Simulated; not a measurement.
# BBrFH3Si: one molecule under many settings

Aim: run BBrFH3Si under a spread of inputs, and see what each costs and gives.

Computed with an electronic-structure code, Gaussian basis. Level: the settings change from run to run.

### 1 The molecule

An earlier PBE0-D4 in a triple-zeta def2 set relaxation fixed the geometry.

SMILES `B[SiH](F)Br`, 7 atoms, charge 0, spin multiplicity 1.

Atoms are counted from 1 here; the program's logs count them from 0.

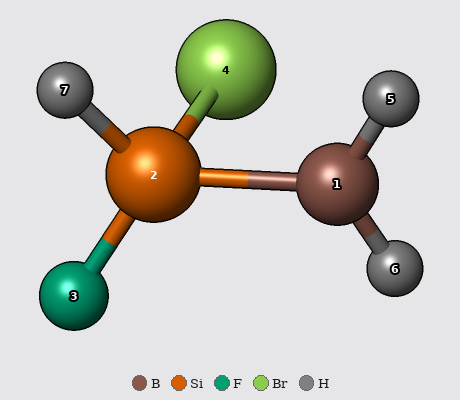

The structure; boron brown, silicon orange, fluorine teal, bromine green, hydrogen grey; atoms are numbered from 1 in the order of the file.

### 2 PBEsol/aug-cc-pVDZ

This run has D4 dispersion.

File in.yaml:

```yaml
crystal:
  periodic: [false, false, false]
  atoms:
    - {symbol: B, position_ang: [-0.191983, 0.793005, 0.791053]}
    - {symbol: Si, position_ang: [0.484821, -0.343885, -0.642668]}
    - {symbol: F, position_ang: [0.277733, 0.053488, -2.169580]}
    - {symbol: Br, position_ang: [-1.300794, -1.521816, 0.104998]}
    - {symbol: H, position_ang: [0.170005, 0.587708, 1.908654]}
    - {symbol: H, position_ang: [-1.052326, 1.583190, 0.554062]}
    - {symbol: H, position_ang: [1.673844, -1.219790, -0.592217]}
basis:
  gaussian: {orbitals: aug-cc-pVDZ}
hamiltonian: {xc: {name: PBEsol}, dispersion: d4}
```

Run with:

```
> dft run in.yaml --threads 2 --pin off --events-out ev --progress --plain --max-ram 4352MiB
```

Log:

```text
Functional definition: PBEsol
  name "PBEsol"
  cite "Perdew et al., Phys. Rev. Lett. 100, 136406 (2008) doi:10.1103/PhysRevLett.100.136406"
  cite "Perdew, Burke & Ernzerhof, Phys. Rev. Lett. 77, 3865 (1996) doi:10.1103/PhysRevLett.77.3865"
  parent pbesol
  exchange = pbesol_x
  correlation = pbesol_c
1351 factors; their error is unknown
mean field evaluation 1: about -81268.7472 eV, gradient 5.3e1 eV
mean field evaluation 2: about -81254.7006 eV, gradient 8.9e1 eV
mean field evaluation 4: about -81276.6453 eV, gradient 1.3e1 eV
mean field evaluation 8: about -81277.0403 eV, gradient 1.3e-1 eV
mean field evaluation 16: about -81276.9700 eV, gradient 2.1e-4 eV
mean field -81276.96999833 eV, -2986.8735559298 hartree, gradient 2.7e-5 eV, S^2 0.000000; 0 other end points of the search recorded, 0 dependent functions left out
reference -81276.97006688 eV, -2986.8735584489 hartree; 33, 33 occupied and 103, 103 virtual orbitals, 1351 factors
Total energy: -81277.02178010 eV, -2986.8754588748 hartree
```

Wall time 3 s (2 threads of Arm Neoverse V1, shared host).

### 3 B3LYP5/6-31G*

This run has a point charge of -1.00 e beside it.

in.yaml, as its differences from that of step 2:

```diff
@@ -11,3 +11,4 @@
 basis:
-  gaussian: {orbitals: aug-cc-pVDZ}
-hamiltonian: {xc: {name: PBEsol}, dispersion: d4}
+  gaussian: {orbitals: "6-31G*", point_charges: [{charge: -1.00, position_ang: [4.561, -0.444, 0.004]}]}
+hamiltonian: {xc: {name: B3LYP5}}
+output: {forces: true}
```

The command is unchanged.

Log (excerpt; [...] marks lines left out):

```text
Functional definition: B3LYP5
  name "B3LYP5"
  cite "Stephens, Devlin, Chabalowski & Frisch, J. Phys. Chem. 98, 11623 (1994) doi:10.1021/j100096a001"
  cite "Becke, Phys. Rev. A 38, 3098 (1988) doi:10.1103/PhysRevA.38.3098"
  cite "Lee, Yang & Parr, Phys. Rev. B 37, 785 (1988) doi:10.1103/PhysRevB.37.785"
  cite "Vosko, Wilk & Nusair, Can. J. Phys. 58, 1200 (1980) doi:10.1139/p80-159"
[...]
858 factors; integrals over basis functions are off by at most 8.3e-4 eV
[...]
mean field -81353.84013645 eV, -2989.6984814012 hartree, gradient 4.5e-5 eV, S^2 0.000000; 0 other end points of the search recorded, 0 dependent functions left out
[...]
reference -81353.84036595 eV, -2989.6984898350 hartree; 33, 33 occupied and 57, 57 virtual orbitals, 858 factors
Total energy: -81353.84036595 eV, -2989.6984898350 hartree
Atom 0 at    -0.191983     0.793005     0.791053 Å, force     0.047763     0.247429     0.043001 eV/Å
Atom 1 at     0.484821    -0.343885    -0.642668 Å, force     1.497990    -0.101140     0.570442 eV/Å
Atom 2 at     0.277733     0.053488    -2.169580 Å, force    -0.324508     0.301300    -0.841832 eV/Å
Atom 3 at    -1.300794    -1.521816     0.104998 Å, force    -0.790542    -0.616132     0.151694 eV/Å
Atom 4 at     0.170005     0.587708     1.908654 Å, force    -0.027709     0.031735    -0.009245 eV/Å
Atom 5 at    -1.052326     1.583190     0.554062 Å, force    -0.062612     0.087619     0.074195 eV/Å
Atom 6 at     1.673844    -1.219790    -0.592217 Å, force    -0.107702     0.034093     0.048392 eV/Å
Dipole moment:     0.637232     0.076516     0.047320 e Å
```

It took 2.5 s on 2 threads of Arm Neoverse V1, shared host.

Largest force 1.606 eV/Å, dipole 3.09 D.

### 4 MP2/def2-SVPD

Options: multiplicity 3, coordinates scaled by 1.12, density fitting with def2-universal-jkfit, high accuracy.

File in.yaml:

```yaml
crystal:
  periodic: [false, false, false]
  atoms:
    - {symbol: B, position_ang: [-0.215021, 0.888166, 0.885979]}
    - {symbol: Si, position_ang: [0.542999, -0.385151, -0.719788]}
    - {symbol: F, position_ang: [0.311061, 0.059907, -2.429930]}
    - {symbol: Br, position_ang: [-1.456889, -1.704434, 0.117598]}
    - {symbol: H, position_ang: [0.190405, 0.658232, 2.137693]}
    - {symbol: H, position_ang: [-1.178605, 1.773173, 0.620549]}
    - {symbol: H, position_ang: [1.874705, -1.366165, -0.663283]}
basis:
  gaussian: {orbitals: def2-SVPD, fitting: {mean_field: def2-universal-jkfit}}
magnetization: {spin_polarized: true, initial_magnetization: 2}
hamiltonian: {xc: {name: HF}}
correlation: {method: mp2}
accuracy: high
output: {forces: true}
```

Launched as before.

Log (excerpt; [...] marks lines left out):

```text
Functional definition: HF
  name "HF"
  cite "Fock, Z. Phys. 61, 126 (1930) doi:10.1007/BF01340294"
  parent pbe
[...]
600 factors; integrals over basis functions are off by at most 4.0e-1 eV
[...]
mean field -81269.21024661 eV, -2986.5883903137 hartree, gradient 1.8e-8 eV, S^2 2.056713; 6 other end points of the search recorded, 0 dependent functions left out
16 core orbitals not correlated: weight in the atoms' cores, before any rotation towards them, 1.000 or more for the frozen orbitals, at most 0.000 for the correlated occupied ones
reference -81269.21024661 eV, -2986.5883903137 hartree; 18, 16 occupied and 98, 100 virtual orbitals, 600 factors
second order -16.88500139 eV of doubles, -0.00000000 eV of singles
[...]
Total energy: -81286.09524800 eV, -2987.2089026696 hartree
Atom 0 at    -0.215021     0.888166     0.885979 Å, force    -0.910919     1.387551     1.739551 eV/Å
Atom 1 at     0.542999    -0.385151    -0.719788 Å, force    -0.538620    -0.757598    -1.365594 eV/Å
Atom 2 at     0.311061     0.059907    -2.429930 Å, force     0.324220    -0.810924     3.476964 eV/Å
Atom 3 at    -1.456889    -1.704434     0.117598 Å, force     1.123084     0.217403    -1.001471 eV/Å
Atom 4 at     0.190405     0.658232     2.137693 Å, force    -0.077204     0.033081    -2.619942 eV/Å
Atom 5 at    -1.178605     1.773173     0.620549 Å, force     2.015196    -1.661594    -0.261489 eV/Å
Atom 6 at     1.874705    -1.366165    -0.663283 Å, force    -1.935756     1.592081     0.031981 eV/Å
Dipole moment:     0.326406    -0.262374     0.052416 e Å
```

It took 16 s on 2 threads of Arm Neoverse V1, shared host; peak memory 0.29 GiB.

Largest force 3.585 eV/Å, dipole 2.03 D, ⟨S²⟩ 2.057.

### 5 wB97X-V/aug-cc-pVDZ

Options: coordinates scaled by 0.92.

File in.yaml:

```yaml
crystal:
  periodic: [false, false, false]
  atoms:
    - {symbol: B, position_ang: [-0.176624, 0.729565, 0.727768]}
    - {symbol: Si, position_ang: [0.446035, -0.316374, -0.591254]}
    - {symbol: F, position_ang: [0.255515, 0.049209, -1.996014]}
    - {symbol: Br, position_ang: [-1.196730, -1.400071, 0.096598]}
    - {symbol: H, position_ang: [0.156404, 0.540691, 1.755962]}
    - {symbol: H, position_ang: [-0.968140, 1.456535, 0.509737]}
    - {symbol: H, position_ang: [1.539936, -1.122207, -0.544840]}
basis:
  gaussian: {orbitals: aug-cc-pVDZ}
hamiltonian: {xc: {name: wB97X-V}}
output: {forces: true}
```

Launched as before.

Log (excerpt; [...] marks lines left out):

```text
Functional definition: wB97X-V
  name "wB97X-V"
  cite "Mardirossian & Head-Gordon, Phys. Chem. Chem. Phys. 16, 9904 (2014) doi:10.1039/C3CP54374A"
  cite "Becke, J. Chem. Phys. 107, 8554 (1997) doi:10.1063/1.475007"
  cite "Vydrov & Van Voorhis, J. Chem. Phys. 133, 244103 (2010) doi:10.1063/1.3521275"
[...]
      + integral(e_c_pw_opposite_spin*poly(b97_u_opposite, cos0, cos1)) + vv10(b, c)
1361 factors; integrals over basis functions are off by at most 4.5e-4 eV
489 factors; integrals over basis functions are off by at most 8.8e-6 eV
[...]
mean field -81356.69861277 eV, -2989.8035284685 hartree, gradient 1.2e-5 eV, S^2 0.000000; 0 other end points of the search recorded, 0 dependent functions left out
[...]
reference -81356.69860968 eV, -2989.8035283547 hartree; 33, 33 occupied and 103, 103 virtual orbitals, 1361 factors
Total energy: -81356.69860968 eV, -2989.8035283547 hartree
Atom 0 at    -0.176624     0.729565     0.727768 Å, force     0.253542     0.716590     0.494213 eV/Å
Atom 1 at     0.446035    -0.316374    -0.591254 Å, force     3.077101    -0.563811     4.378596 eV/Å
Atom 2 at     0.255515     0.049209    -1.996014 Å, force    -1.176147     2.344574    -8.912860 eV/Å
Atom 3 at    -1.196730    -1.400071     0.096598 Å, force    -3.342129    -2.371593     1.317223 eV/Å
Atom 4 at     0.156404     0.540691     1.755962 Å, force     0.927514    -0.464689     3.105808 eV/Å
Atom 5 at    -0.968140     1.456535     0.509737 Å, force    -2.362573     2.216243    -0.589054 eV/Å
Atom 6 at     1.539936    -1.122207    -0.544840 Å, force     2.622692    -1.877313     0.206074 eV/Å
Dipole moment:     0.162938    -0.040068     0.027777 e Å
```

Wall time 15 s (2 threads of Arm Neoverse V1, shared host); peak memory 0.53 GiB.

Largest force 9.291 eV/Å, dipole 0.82 D.

### 6 B2PLYP/x2c-TZVPPall

This run has atoms shaken by 0.03 Å, finite nuclei, high accuracy.

File in.yaml:

```yaml
crystal:
  periodic: [false, false, false]
  atoms:
    - {symbol: B, position_ang: [-0.150861, 0.828431, 0.848719]}
    - {symbol: Si, position_ang: [0.495484, -0.361950, -0.627943]}
    - {symbol: F, position_ang: [0.255738, 0.020877, -2.211526]}
    - {symbol: Br, position_ang: [-1.321434, -1.515460, 0.049498]}
    - {symbol: H, position_ang: [0.171455, 0.650694, 1.928894]}
    - {symbol: H, position_ang: [-1.046280, 1.574972, 0.552646]}
    - {symbol: H, position_ang: [1.657898, -1.248305, -0.576397]}
basis:
  gaussian: {orbitals: x2c-TZVPPall, nuclear_model: gaussian}
hamiltonian: {xc: {name: B2PLYP}}
accuracy: high
```

Same command.

Log (excerpt; [...] marks lines left out):

```text
Functional definition: B2PLYP
  name "B2PLYP"
  cite "Grimme, J. Chem. Phys. 124, 034108 (2006) doi:10.1063/1.2148954"
  cite "Becke, Phys. Rev. A 38, 3098 (1988) doi:10.1103/PhysRevA.38.3098"
  cite "Lee, Yang & Parr, Phys. Rev. B 37, 785 (1988) doi:10.1103/PhysRevB.37.785"
[...]
3162 factors; integrals over basis functions are off by at most 6.5e-9 eV
[...]
mean field -82239.11892974 eV, -3022.2318769912 hartree, gradient 1.3e-8 eV, S^2 0.000000; 0 other end points of the search recorded, 0 dependent functions left out
16 core orbitals not correlated: weight in the atoms' cores, before any rotation towards them, 1.000 or more for the frozen orbitals, at most 0.000 for the correlated occupied ones
reference -82239.11895586 eV, -3022.2318779510 hartree; 17, 17 occupied and 161, 161 virtual orbitals, 3162 factors
second order -24.48900491 eV of doubles, -0.00000000 eV of singles
Total energy: -82245.73098719 eV, -3022.4748656204 hartree
Relativity: scalar
```

Wall time 23 s (2 threads of Arm Neoverse V1, shared host); peak memory 1 GiB.

### 7 B3LYP/def2-mTZVPP

This run has charge +1, multiplicity 2, coordinates scaled by 0.92, D3(BJ) dispersion.

File in.yaml:

```yaml
crystal:
  periodic: [false, false, false]
  atoms:
    - {symbol: B, position_ang: [-0.176624, 0.729565, 0.727768]}
    - {symbol: Si, position_ang: [0.446035, -0.316374, -0.591254]}
    - {symbol: F, position_ang: [0.255515, 0.049209, -1.996014]}
    - {symbol: Br, position_ang: [-1.196730, -1.400071, 0.096598]}
    - {symbol: H, position_ang: [0.156404, 0.540691, 1.755962]}
    - {symbol: H, position_ang: [-0.968140, 1.456535, 0.509737]}
    - {symbol: H, position_ang: [1.539936, -1.122207, -0.544840]}
basis:
  gaussian: {orbitals: def2-mTZVPP}
total_charge: 1
magnetization: {spin_polarized: true, initial_magnetization: 1}
hamiltonian: {xc: {name: B3LYP}, dispersion: d3bj}
```

The command is unchanged.

Log (excerpt; [...] marks lines left out):

```text
Functional definition: B3LYP
  name "B3LYP"
  cite "Stephens, Devlin, Chabalowski & Frisch, J. Phys. Chem. 98, 11623 (1994) doi:10.1021/j100096a001"
  cite "Becke, Phys. Rev. A 38, 3098 (1988) doi:10.1103/PhysRevA.38.3098"
  cite "Lee, Yang & Parr, Phys. Rev. B 37, 785 (1988) doi:10.1103/PhysRevB.37.785"
  cite "Vosko, Wilk & Nusair, Can. J. Phys. 58, 1200 (1980) doi:10.1139/p80-159"
[...]
1098 factors; integrals over basis functions are off by at most 1.1e-3 eV
[...]
mean field -81358.92632547 eV, -2989.8853954003 hartree, gradient 1.3e-5 eV, S^2 0.754643; 2 other end points of the search recorded, 0 dependent functions left out
reference -81358.92655945 eV, -2989.8854039987 hartree; 33, 32 occupied and 88, 89 virtual orbitals, 1098 factors
Total energy: -81359.24444885 eV, -2989.8970862188 hartree
```

Run time: 7.5 s. Hardware: 2 threads of Arm Neoverse V1, shared host; peak memory 0.37 GiB.

⟨S²⟩ 0.755.

### 8 wB97X-V/cc-pVTZ

File in.yaml:

```yaml
crystal:
  periodic: [false, false, false]
  atoms:
    - {symbol: B, position_ang: [-0.191983, 0.793005, 0.791053]}
    - {symbol: Si, position_ang: [0.484821, -0.343885, -0.642668]}
    - {symbol: F, position_ang: [0.277733, 0.053488, -2.169580]}
    - {symbol: Br, position_ang: [-1.300794, -1.521816, 0.104998]}
    - {symbol: H, position_ang: [0.170005, 0.587708, 1.908654]}
    - {symbol: H, position_ang: [-1.052326, 1.583190, 0.554062]}
    - {symbol: H, position_ang: [1.673844, -1.219790, -0.592217]}
basis:
  gaussian: {orbitals: cc-pVTZ}
hamiltonian: {xc: {name: wB97X-V}}
output: {forces: true}
```

Launched as before.

Log (excerpt; [...] marks lines left out):

```text
Functional definition: wB97X-V
  name "wB97X-V"
  cite "Mardirossian & Head-Gordon, Phys. Chem. Chem. Phys. 16, 9904 (2014) doi:10.1039/C3CP54374A"
  cite "Becke, J. Chem. Phys. 107, 8554 (1997) doi:10.1063/1.475007"
  cite "Vydrov & Van Voorhis, J. Chem. Phys. 133, 244103 (2010) doi:10.1063/1.3521275"
[...]
      + integral(e_c_pw_opposite_spin*poly(b97_u_opposite, cos0, cos1)) + vv10(b, c)
1223 factors; their error is unknown
233 factors; integrals over basis functions are off by at most 1.2e-5 eV
[...]
mean field -81361.93810446 eV, -2989.9960762363 hartree, gradient 8.0e-5 eV, S^2 0.000000; 0 other end points of the search recorded, 0 dependent functions left out
[...]
reference -81361.93810259 eV, -2989.9960761679 hartree; 33, 33 occupied and 146, 146 virtual orbitals, 1223 factors
Total energy: -81361.93810259 eV, -2989.9960761679 hartree
Atom 0 at    -0.191983     0.793005     0.791053 Å, force     0.035494     0.193097     0.115441 eV/Å
Atom 1 at     0.484821    -0.343885    -0.642668 Å, force     0.095697    -0.214787     0.315905 eV/Å
Atom 2 at     0.277733     0.053488    -2.169580 Å, force    -0.065902     0.113718    -0.402022 eV/Å
Atom 3 at    -1.300794    -1.521816     0.104998 Å, force    -0.055463    -0.111514    -0.043680 eV/Å
Atom 4 at     0.170005     0.587708     1.908654 Å, force    -0.013383     0.005386    -0.009636 eV/Å
Atom 5 at    -1.052326     1.583190     0.554062 Å, force     0.007333    -0.008997     0.011070 eV/Å
Atom 6 at     1.673844    -1.219790    -0.592217 Å, force    -0.003776     0.023097     0.012920 eV/Å
Dipole moment:     0.275783     0.056002     0.091671 e Å
```

It took 13 s on 2 threads of Arm Neoverse V1, shared host; peak memory 0.58 GiB.

Largest force 0.423 eV/Å, dipole 1.42 D.

### 9 BLYP/cc-pVDZ

This run has atoms shaken by 0.15 Å.

File in.yaml:

```yaml
crystal:
  periodic: [false, false, false]
  atoms:
    - {symbol: B, position_ang: [0.117178, 0.527973, 0.866914]}
    - {symbol: Si, position_ang: [0.369109, -0.365012, -0.934218]}
    - {symbol: F, position_ang: [0.123520, -0.016666, -2.133421]}
    - {symbol: Br, position_ang: [-1.147283, -1.498021, 0.143754]}
    - {symbol: H, position_ang: [0.167870, 0.755624, 1.879325]}
    - {symbol: H, position_ang: [-1.229338, 1.623149, 0.779970]}
    - {symbol: H, position_ang: [1.512149, -1.309285, -0.369184]}
basis:
  gaussian: {orbitals: cc-pVDZ}
hamiltonian: {xc: {name: BLYP}}
output: {forces: true}
```

Launched as before.

Log (excerpt; [...] marks lines left out):

```text
Functional definition: BLYP
  name "BLYP"
  cite "Becke, Phys. Rev. A 38, 3098 (1988) doi:10.1103/PhysRevA.38.3098"
  cite "Lee, Yang & Parr, Phys. Rev. B 37, 785 (1988) doi:10.1103/PhysRevB.37.785"
[...]
1062 factors; their error is unknown
[...]
mean field -81358.56329336 eV, -2989.8720542161 hartree, gradient 1.8e-5 eV, S^2 0.000000; 0 other end points of the search recorded, 0 dependent functions left out
[...]
reference -81358.56361756 eV, -2989.8720661303 hartree; 33, 33 occupied and 55, 55 virtual orbitals, 1062 factors
Total energy: -81358.56361756 eV, -2989.8720661303 hartree
Atom 0 at     0.117178     0.527973     0.866914 Å, force    -3.654348     1.984116    -7.259824 eV/Å
Atom 1 at     0.369109    -0.365012    -0.934218 Å, force     9.179717    -8.679246    34.886515 eV/Å
Atom 2 at     0.123520    -0.016666    -2.133421 Å, force    -6.341395     9.308667   -32.355146 eV/Å
Atom 3 at    -1.147283    -1.498021     0.143754 Å, force    -2.235221    -1.571549     0.988630 eV/Å
Atom 4 at     0.167870     0.755624     1.879325 Å, force     1.227952     0.342757     5.915265 eV/Å
Atom 5 at    -1.229338     1.623149     0.779970 Å, force     2.040048    -1.733231    -0.307755 eV/Å
Atom 6 at     1.512149    -1.309285    -0.369184 Å, force    -0.216754     0.348487    -1.867686 eV/Å
Dipole moment:     0.241374    -0.242098    -0.425856 e Å
```

Run time: 1.6 s. Hardware: 2 threads of Arm Neoverse V1, shared host.

Largest force 37.103 eV/Å, dipole 2.62 D.

### 10 RPBE/def2-TZVPD

Options: atoms shaken by 0.15 Å.

File in.yaml:

```yaml
crystal:
  periodic: [false, false, false]
  atoms:
    - {symbol: B, position_ang: [-0.230400, 0.883795, 0.693926]}
    - {symbol: Si, position_ang: [0.584492, -0.544670, -0.474106]}
    - {symbol: F, position_ang: [0.330699, 0.123383, -2.030459]}
    - {symbol: Br, position_ang: [-1.359037, -1.217859, 0.170569]}
    - {symbol: H, position_ang: [0.175045, 0.528378, 1.883501]}
    - {symbol: H, position_ang: [-1.082189, 1.477231, 0.465002]}
    - {symbol: H, position_ang: [1.585305, -0.999599, -0.636047]}
basis:
  gaussian: {orbitals: def2-TZVPD}
hamiltonian: {xc: {name: RPBE}}
```

The command is unchanged.

Log:

```text
Functional definition: RPBE
  name "RPBE"
  cite "Hammer, Hansen & Nørskov, Phys. Rev. B 59, 7413 (1999) doi:10.1103/PhysRevB.59.7413"
  cite "Perdew, Burke & Ernzerhof, Phys. Rev. Lett. 77, 3865 (1996) doi:10.1103/PhysRevLett.77.3865"
  parameter kappa = 0.804
  parameter beta = 0.06672455060314922
  exchange = rpbe_x(kappa = kappa, mu = beta*pi^2/3)
  correlation = pbe_c(beta = beta)
1210 factors; their error is unknown
mean field evaluation 1: about -81352.2363 eV, gradient 5.7e1 eV
mean field evaluation 2: about -81310.1204 eV, gradient 1.4e2 eV
mean field evaluation 4: about -81359.8802 eV, gradient 1.8e1 eV
mean field evaluation 8: about -81360.5836 eV, gradient 1.1e-1 eV
mean field evaluation 16: about -81360.5687 eV, gradient 1.3e-4 eV
mean field -81360.56873842 eV, -2989.9457529626 hartree, gradient 4.2e-5 eV, S^2 0.000000; 0 other end points of the search recorded, 0 dependent functions left out
reference -81360.56879481 eV, -2989.9457550351 hartree; 33, 33 occupied and 171, 171 virtual orbitals, 1210 factors
Total energy: -81360.56879481 eV, -2989.9457550351 hartree
```

Wall time 4.1 s (2 threads of Arm Neoverse V1, shared host); peak memory 0.26 GiB.

### 11 All runs side by side

```
              level  charge  multiplicity               geometry  functions  energy (eV)   time
 PBEsol/aug-cc-pVDZ       0             1                relaxed        136   -81277.022    3 s
      B3LYP5/6-31G*       0             1  relaxed, point charge         90   -81353.840  2.5 s
      MP2/def2-SVPD       0             3                 scaled        132   -81286.095   16 s
wB97X-V/aug-cc-pVDZ       0             1                 scaled        136   -81356.699   15 s
B2PLYP/x2c-TZVPPall       0             1                 shaken        194   -82245.731   23 s
  B3LYP/def2-mTZVPP       1             2                 scaled        121   -81359.244  7.5 s
    wB97X-V/cc-pVTZ       0             1                relaxed        179   -81361.938   13 s
       BLYP/cc-pVDZ       0             1                 shaken         88   -81358.564  1.6 s
    RPBE/def2-TZVPD       0             1                 shaken        204   -81360.569  4.1 s
```

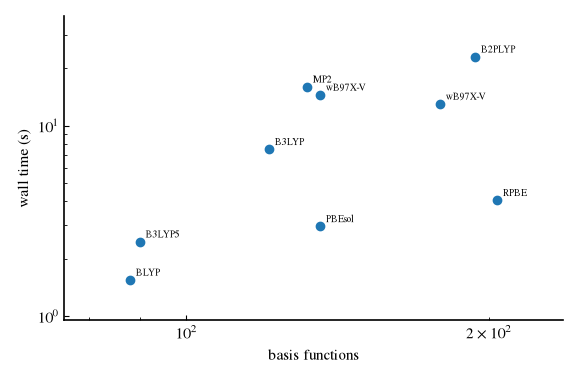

Wall time against the number of basis functions (shared host).

### 12 Summary of results

| quantity | value |
| --- | --- |
| runs | 9 |
| quickest | BLYP/cc-pVDZ, 1.6 s |
| slowest | B2PLYP/x2c-TZVPPall, 23 s |
| spread of total energies, same state and geometry | 84.9 eV |

In words: B2PLYP/x2c-TZVPPall took 15 times as long as BLYP/cc-pVDZ. The jobs differ in tasks and options as well as level. The totals spread over 85 eV; they can't be compared across methods or bases. At the PBE0-D4/def2-TZVP geometry and in the same state, runs without warnings or point charges leave forces up to 0.42 eV/Å (wB97X-V/cc-pVTZ), against 37.1 eV/Å where the atoms were moved.
